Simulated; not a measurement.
Single-point calculation of W2O5

- system: W2O5 (7 atoms in the cell)
- method: DFT r2SCAN, scalar-relativistic, plane waves, PAW, spin-polarised

The structure was made by swapping elements on the sites of another compound; it need not be a known phase. It belongs to a series of runs on one base structure; here: Ta -> W on all its sites, cell and atoms relaxed. Figures and captions count atoms from 1; the log counts them from 0 in places.

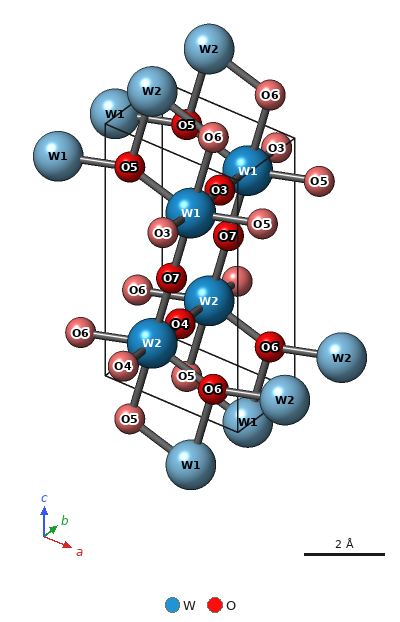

**Figure 1.** The structure as given in the input (ball-and-stick view of the cell of the calculation, seen slightly off an axis; neighbours outside the cell are drawn fainter; atoms are numbered from 1 in the order of the input). An atom can appear more than once, as a periodic image.

## Input file
```yaml
crystal:
  lattice:
    - [3.7795228397, 0.0, -0.029877835]
    - [0.0, 3.7993592678, 0.0]
    - [-1.8404201079, 0.0, 6.4330167575]
  atoms:
    - { symbol: W, position: [0.6456676884, 0.0, 0.7914242706] }
    - { symbol: W, position: [0.3543323116, 0.0, 0.2085757294] }
    - { symbol: O, position: [0.6492941207, 0.5, 0.7988981407] }
    - { symbol: O, position: [0.3507058793, 0.5, 0.2011018593] }
    - { symbol: O, position: [0.1850583547, 0.0, 0.8702266246] }
    - { symbol: O, position: [0.8149416453, 0.0, 0.1297733754] }
    - { symbol: O, position: [0.5, 0.0, 0.5] }
basis:
  ecutwfc: 500
kpoints:
  mp_grid: { grid: [6, 6, 4] }
hamiltonian:
  xc: r2scan
scf:
  occupations: { method: gaussian, width: 0.1 }
  lower_state_search: "off"
output:
  forces: true
  stress: true
  eigenvalues: true
  populations: true
magnetization:
  spin_polarized: true
```

Launch command:
```bash
dft run input.yaml --threads 2 --pin off --max-ram 5120MiB --backend cpu --events-out ev --progress --plain --runs-dir out
```

## Log
```
band count auto-derived: 40 (N_el = 58.0; filled up to band 29; 36 by the electrons, moments and atoms)
Engine: dft, x86_64-unknown-linux-gnu
Pseudopotentials: kind: paw
Pseudopotential: W, paw, valence charge 14, recommended cutoff 500 eV (meta_gga), W.paw
Pseudopotential: O, paw, valence charge 6, recommended cutoff 500 eV (meta_gga), O.paw
Functional definition: r2SCAN
  parameter k0 = 0.174
  parameter k1 = 0.065
  parameter a1 = 4.9479
  exchange = r2scan_x(k0 = k0, k1 = k1, a1 = a1)
  correlation = r2scan_c
Crystal: 7 atoms, lattice volume = 92.168 Å³
Basis set: ecut = 500 eV, 2305 PW (Γ), exchange–correlation on 120×120×200 points (64 copies of the dense FFT grid, shifted against one another)
Bands: 40, of which v1, the nominal top of the filled ones, is band 29 counted from 1 (28 counted from 0)
Symmetry: 4 space group operations
Space group: P2/m (ITA 10), of the structure as read, at distance tolerance 4.5e-5 Å
k-points: 56 of 144
Non-local potential: W, projectors of the file, l = 0: 3, l = 1: 2, l = 2: 2, l = 3: 1
Non-local potential: O, projectors of the file, l = 0: 2, l = 1: 2, l = 2: 1
PAW form: soft (Blöchl's): semilocal exchange-correlation on the pseudo side does not see the compensation charge
PAW frozen core: W, regenerated for the run's functional (the file was generated under x = pbe(κ = 0.804, μ = 0.2195149727645171), c = pbe(β = 0.06672455060314922))
PAW frozen core: O, regenerated for the run's functional (the file was generated under x = pbe(κ = 0.804, μ = 0.2195149727645171), c = pbe(β = 0.06672455060314922))
PAW one-centre angular grid: W, 590 points (default); XC on 160 Gauss nodes
PAW one-centre angular grid: O, 302 points (default); XC on 160 Gauss nodes
Initial density: superposition of atomic densities (chi_scale 0.1, normalization cell, long waves kept (reshape's long-wave potential 0.01 eV rms))
Initial wavefunctions: pseudopotential atomic-orbital guess
Functional: x = r2scan, c = r2scan; τ floored in thin density (d = 2e-4 eV/Å³)
SCF iter   1: F=-23634.019403 eV  HF=-23641.406034 eV  |F-HF|=7.39e0  |Δ(HF+E_count)|=         —  Δρ=5.28e-2 (↑5.28e-2 ↓5.28e-2)  dr2=1.04e1  dr2_τ=3.46e-1  dr2_m=0.00e0  M=0.000 μB ∫|m|=0.000 μB  β_m=0.30  ethr=3.10e-3  ⟨swp⟩=6.0  Hψ=9565  notcnv=0  defer=21
preconditioner: auto → Kerker (q_TF=auto, 2.526 Å⁻¹)  [metal: Δε(μ)=0.012 eV  Ē_g=14.655 eV  σ=0.100 eV  W_gap=0.07  n_scr=26 (ndim 8)  ℏωp=25.1 eV  f_vac=0.090  D(μ)=6.38/eV (n_scr^D=68)]
spin=Collinear: Kerker preconditioning applied to the charge; magnetization (m = ρ↑ − ρ↓) channel mixes plain (no charge-response kernel on spin).
SCF iter   2: F=-23638.526005 eV  HF=-23639.721638 eV  |F-HF|=1.20e0  |Δ(HF+E_count)|=    1.68e0  Δρ=2.75e-2 (↑2.75e-2 ↓2.75e-2)  dr2=2.68e0  dr2_τ=6.01e-2  dr2_m=0.00e0  M=0.000 μB ∫|m|=0.000 μB  β_m=0.43  ethr=3.10e-3  ⟨swp⟩=2.2  Hψ=4448  notcnv=0  defer=215
SCF iter   3: F=-23639.349868 eV  HF=-23638.916012 eV  |F-HF|=4.34e-1  |Δ(HF+E_count)|=   8.06e-1  Δρ=2.66e-2 (↑2.66e-2 ↓2.62e-2)  dr2=4.20e-1  dr2_τ=7.46e-2  dr2_m=4.58e-1  M=2.000 μB ∫|m|=2.000 μB  ethr=3.10e-3  ⟨swp⟩=2.2  Hψ=3868  notcnv=0  defer=212
Mixer restart at iter 3: flushing history
SCF iter   4: F=-23639.620304 eV  HF=-23639.645016 eV  |F-HF|=2.47e-2  |Δ(HF+E_count)|=         —  Δρ=1.44e-2 (↑1.32e-2 ↓1.44e-2)  dr2=4.20e-1  dr2_τ=1.09e-2  dr2_m=3.03e-2  M=1.488 μB ∫|m|=1.598 μB  β_m=0.43  ethr=7.24e-4  ⟨swp⟩=3.4  Hψ=10675  notcnv=0  defer=482
SCF iter   5: F=-23639.642109 eV  HF=-23639.667721 eV  |F-HF|=2.56e-2  |Δ(HF+E_count)|=   2.27e-2  Δρ=9.77e-3 (↑9.10e-3 ↓9.77e-3)  dr2=2.47e-1  dr2_τ=3.41e-3  dr2_m=1.39e-2  M=1.456 μB ∫|m|=1.583 μB  β_m=0.72  ethr=7.24e-4  ⟨swp⟩=1.3  Hψ=5665  notcnv=0  defer=418
SCF iter   6: F=-23639.673959 eV  HF=-23639.683178 eV  |F-HF|=9.22e-3  |Δ(HF+E_count)|=   1.55e-2  Δρ=1.89e-3 (↑1.89e-3 ↓1.85e-3)  dr2=3.73e-2  dr2_τ=2.29e-4  dr2_m=3.37e-4  M=1.377 μB ∫|m|=1.547 μB  β_m=0.86  ethr=4.25e-4  ⟨swp⟩=2.8  Hψ=7771  notcnv=0  defer=418
SCF iter   7: F=-23639.678087 eV  HF=-23639.684885 eV  |F-HF|=6.80e-3  |Δ(HF+E_count)|=   1.71e-3  Δρ=1.65e-3 (↑1.49e-3 ↓1.65e-3)  dr2=1.59e-2  dr2_τ=2.83e-4  dr2_m=3.18e-5  M=1.354 μB ∫|m|=1.523 μB  β_m=0.81  ethr=6.44e-5  ⟨swp⟩=2.0  Hψ=6438  notcnv=0  defer=419
SCF iter   8: F=-23639.683915 eV  HF=-23639.684135 eV  |F-HF|=2.21e-4  |Δ(HF+E_count)|=   7.49e-4  Δρ=5.82e-4 (↑5.82e-4 ↓5.01e-4)  dr2=2.60e-3  dr2_τ=2.36e-5  dr2_m=3.39e-5  M=1.344 μB ∫|m|=1.508 μB  β_m=0.90  ethr=2.75e-5  ⟨swp⟩=2.2  Hψ=6626  notcnv=0  defer=419
SCF iter   9: F=-23639.684529 eV  HF=-23639.684770 eV  |F-HF|=2.41e-4  |Δ(HF+E_count)|=   6.35e-4  Δρ=2.85e-4 (↑2.33e-4 ↓2.85e-4)  dr2=6.83e-4  dr2_τ=6.30e-6  dr2_m=4.82e-6  M=1.340 μB ∫|m|=1.502 μB  β_m=0.95  ethr=4.49e-6  ⟨swp⟩=2.3  Hψ=7062  notcnv=0  defer=398
SCF iter  10: F=-23639.684772 eV  HF=-23639.684885 eV  |F-HF|=1.13e-4  |Δ(HF+E_count)|=   1.15e-4  Δρ=2.65e-4 (↑2.65e-4 ↓2.35e-4)  dr2=1.98e-4  dr2_τ=6.77e-6  dr2_m=1.04e-6  M=1.339 μB ∫|m|=1.500 μB  β_m=0.83  ethr=1.18e-6  ⟨swp⟩=2.0  Hψ=6551  notcnv=0  defer=398
SCF iter  11: F=-23639.684848 eV  HF=-23639.684849 eV  |F-HF|=1.19e-6  |Δ(HF+E_count)|=   3.62e-5  Δρ=7.02e-5 (↑6.91e-5 ↓7.02e-5)  dr2=2.95e-5  dr2_τ=3.62e-7  dr2_m=5.48e-7  M=1.340 μB ∫|m|=1.501 μB  β_m=0.91  ethr=3.41e-7  ⟨swp⟩=2.0  Hψ=6682  notcnv=0  defer=395
SCF iter  12: F=-23639.684857 eV  HF=-23639.684856 eV  |F-HF|=9.94e-7  |Δ(HF+E_count)|=   6.47e-6  Δρ=2.27e-5 (↑2.27e-5 ↓1.68e-5)  dr2=2.41e-6  dr2_τ=2.66e-8  dr2_m=5.46e-8  M=1.341 μB ∫|m|=1.502 μB  β_m=0.96  ethr=5.09e-8  ⟨swp⟩=2.1  Hψ=5683  notcnv=0  defer=395
SCF iter  13: F=-23639.684857 eV  HF=-23639.684857 eV  |F-HF|=1.71e-7  |Δ(HF+E_count)|=   1.92e-6  Δρ=1.43e-5 (↑1.38e-5 ↓1.43e-5)  dr2=6.25e-7  dr2_τ=1.99e-8  dr2_m=4.61e-9  M=1.341 μB ∫|m|=1.502 μB  β_m=0.85  ethr=4.15e-9  ⟨swp⟩=2.0  Hψ=6076  notcnv=0  defer=395
iter 14 did not close the SCF: its close was put off for a magnetic moment that had not settled (scf_convergence_deferred on its scf_iter line)
SCF iter  14: F=-23639.684858 eV  HF=-23639.684858 eV  |F-HF|=2.84e-8  |Δ(HF+E_count)|=   1.29e-7  Δρ=4.05e-6 (↑3.94e-6 ↓4.05e-6)  dr2=5.44e-8  dr2_τ=2.28e-9  dr2_m=9.92e-10  M=1.341 μB ∫|m|=1.502 μB  β_m=0.92  ethr=1.72e-10  ⟨swp⟩=9.7  Hψ=20570  notcnv=0
SCF iter  15: F=-23639.684858 eV  HF=-23639.684858 eV  |F-HF|=3.56e-9  |Δ(HF+E_count)|=   4.36e-8  Δρ=1.11e-6 (↑1.11e-6 ↓1.08e-6)  dr2=6.09e-9  dr2_τ=4.92e-11  dr2_m=1.13e-10  M=1.341 μB ∫|m|=1.502 μB  ethr=9.38e-11  ⟨swp⟩=2.9  Hψ=14934  notcnv=0
SCF 1 converged in 15 iterations: F = -23639.684858 eV  dr2 = 6.09e-9
  greatest PAW one-centre occupation: 0.999 electrons in one spin orbital (limit 2), on the W atom at site 1 (counted from 0), in its partial waves of l = 0
```

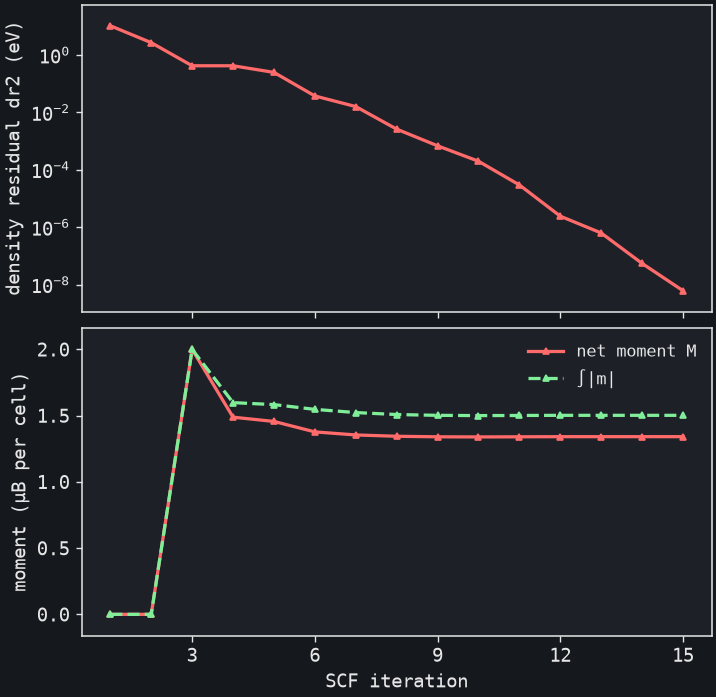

**Figure 2.** Convergence of the self-consistent field: density residual dr2 and magnetic moment against the SCF iteration. The residual falls almost steadily, with no more than small rises. The net moment goes from 0.0 to 1.3 μB per cell, with excursions between 0.0 and 2.0 on the way.

```
SCF converged after 15 iterations
Magnetization: 1.3415 μB (29.6707 up, 28.3293 down)
Absolute magnetization: 1.5044 μB (∫|ρ↑−ρ↓|, with the PAW one-centre terms)
Spin contamination: 0.0115 ħ² per cell (⟨S²⟩ above its minimum at these occupations)
Per-site moments (μB) at R_I (Å): [(0.2994058753786818, 0.7715560748339313), (0.29940587537868185, 0.7715560748339313), (0.004550813089934823, 0.7838676565887878), (0.0045508130899348355, 0.7838676565887878), (0.018103129069210657, 0.8069267356632682), (0.018103129069210574, 0.806926735663268), (-0.05814928671892733, 0.7715560748339313)]
Free energy (F): -23639.684858 eV
Harris-Foulkes:  -23639.684858 eV  (|F-HF|=3.56e-9)
Internal energy: -23639.678698 eV  (E = F + TS)
E sigma→0 (E₀):  -23639.681778 eV
Entropy (-TS):   -0.006160 eV (-0.880 meV/atom)
Fermi energy:    10.237218 eV
--- Per-component energies (eV) ---
  E_band       = -628.584269
  E_kinetic    = 1778.695300
  E_local      = -4826.377259  (includes V_loc(G=0)·N_el)
  E_nonlocal   = 236.613688
  E_hartree    = 1806.687746
  E_xc         = -860.525737
  E_vxc        = -1041.283725  (∫ρ·V_xc dr)
  E_paw        = -17985.722733  (= ΣΔE_a)
  E_vpaw       = -450.055511  (= ΣTr[D̂ρ^β])
  E_aug_tail   = 0.005159  (compensation charges beyond the density's cutoff)
  E_vtau       = 60.443907  (kinetic-family band-sum trace: ∫τ·v_τ [+ j·A + Jᵃ·Aᵃ] dr)
  E_ewald      = -3787.719261
  E_core_change = -1.335602  (= ΣΔE_core)
  E_smearing   = -0.006160  (= −TS)
  E_closure    = 0.000000  (closes the sum)
  Σ components = -23639.684858   (vs F -23639.684858, Δ=0.00e0)
--- Forces (eV/Å), atoms counted from 1 ---
  atom   1  W     -0.00273802    -0.00000000    -0.18099542
  atom   2  W      0.00273802     0.00000000     0.18099542
  atom   3  O      0.00126751    -0.00000000    -0.17354425
  atom   4  O     -0.00126751     0.00000000     0.17354425
  atom   5  O     -0.00050099     0.00000000     0.11092873
  atom   6  O      0.00050099    -0.00000000    -0.11092873
  atom   7  O      0.00000000     0.00000000     0.00000000
  max |Σ_I F_I| component: 2.78e-17 eV/Å
--- Stress (GPa, compression-positive) ---
        4.912517       0.000000      -0.052006
        0.000000      -1.483592      -0.000000
       -0.051998      -0.000000      -2.610120
  P = ⅓ Tr σ = 0.2729 GPa (2.729 kbar)
--- Band table (eV; the first three rows and the last of 112) ---
  k-point 0 ↑: bands = ["-68.2854", "-68.2786", "-32.1973", "-32.0240", "-32.0018", "-31.9748", "-31.8196", "-31.8030", "-12.5184", "-11.6315", "-11.1259", "-11.0634", "-11.0443", "1.5152", "1.6995", "1.7808", "3.5582", "3.5720", "4.3149", "4.6144", "4.9137", "5.2264", "5.5500", "5.9876", "6.0961", "6.2417", "6.4229", "6.5402", "8.6817", "9.0322", "9.1107", "10.8707", "11.1050", "12.3392", "12.9133", "14.1277", "14.3983", "14.9955", "15.3787", "18.7969"]
  k-point 1 ↑: bands = ["-68.2853", "-68.2787", "-32.1739", "-32.0262", "-32.0255", "-31.9734", "-31.8183", "-31.8043", "-12.4346", "-11.6350", "-11.2472", "-11.1165", "-10.9574", "0.8937", "1.5808", "2.6380", "3.6508", "3.8549", "4.2353", "4.4170", "4.7928", "5.2680", "5.6683", "6.0653", "6.0952", "6.1370", "6.3001", "6.4625", "8.6648", "9.0512", "9.2073", "10.6676", "11.1191", "12.4307", "13.3530", "13.5145", "14.4135", "14.5944", "16.1507", "17.6738"]
  k-point 2 ↑: bands = ["-68.2852", "-68.2789", "-32.1374", "-32.0637", "-32.0269", "-31.9720", "-31.8168", "-31.8058", "-12.3342", "-11.6403", "-11.3776", "-11.1123", "-10.9338", "0.6324", "1.4809", "3.2221", "3.7616", "4.1248", "4.1526", "4.2956", "4.5130", "5.3149", "5.8434", "5.9712", "6.0944", "6.1769", "6.2448", "6.2804", "8.6494", "9.0686", "9.2982", "10.4830", "11.1329", "12.5034", "12.9203", "13.9285", "14.2599", "14.8992", "16.1090", "17.1384"]
  k-point 55 ↓: bands = ["-67.9165", "-67.9163", "-31.5762", "-31.5526", "-31.5473", "-31.5442", "-31.4415", "-31.4033", "-11.4844", "-10.9431", "-10.7464", "-9.6103", "-9.5957", "0.7783", "0.8398", "1.0875", "1.1714", "1.5821", "1.8910", "2.0182", "3.0228", "3.2861", "3.6269", "4.4645", "5.1077", "6.4484", "7.1379", "7.2331", "10.6128", "12.4042", "12.8038", "13.3789", "13.6268", "13.8653", "14.2859", "15.7767", "17.0773", "18.8000", "19.4494", "20.1133"]
--- Löwdin populations: 7 sites ---
  site symbol       q [e]    m [muB]
     0      W     12.2643     0.6725
     1      W     12.2643     0.6725
     2      O      6.6390     0.0029
     3      O      6.6390     0.0029
     4      O      6.6879     0.0192
     5      O      6.6879     0.0192
     6      O      6.5528    -0.0787
  spilling = 0.004565 (of n_electrons = 58.000000)
```

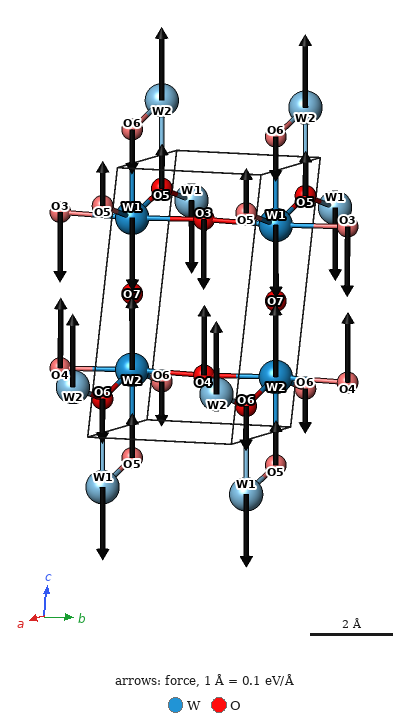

**Figure 3.** Forces on the atoms as black arrows (ball-and-stick view of the cell of the calculation, seen slightly off an axis; neighbours outside the cell are drawn fainter; atoms are numbered from 1 in the order of the input). The largest act on W1, W2 (0.18 eV/Å); O3, O4 (0.17 eV/Å); O5, O6 (0.11 eV/Å). The geometry is not a stationary point of this energy.

## Key numbers

| quantity | value |
| --- | --- |
| outcome | converged |
| space group (tolerance 0.01 Å) | Cmmm (65) |
| electrons treated | 58 |
| free energy | −23639.6849 eV |
| Fermi energy | 10.237 eV |
| gap on the k-point mesh | none (metallic) |
| net moment of the cell | 1.34 μB |
| integrated absolute moment | 1.50 μB |
| pressure | 0.27 GPa |
| largest force (length of the vector) | 0.181 eV/Å |
| hardware | 2 threads of Intel Xeon (Granite Rapids), 32 GiB of memory available, shared host |
| wall time | 20 s (CPU time 39 s) |
| peak memory | 0.83 GiB |

The electronic state found may not be the lowest one. The program warns: spin is on but no starting moments are given. Spin–orbit coupling is left out, which matters for W.
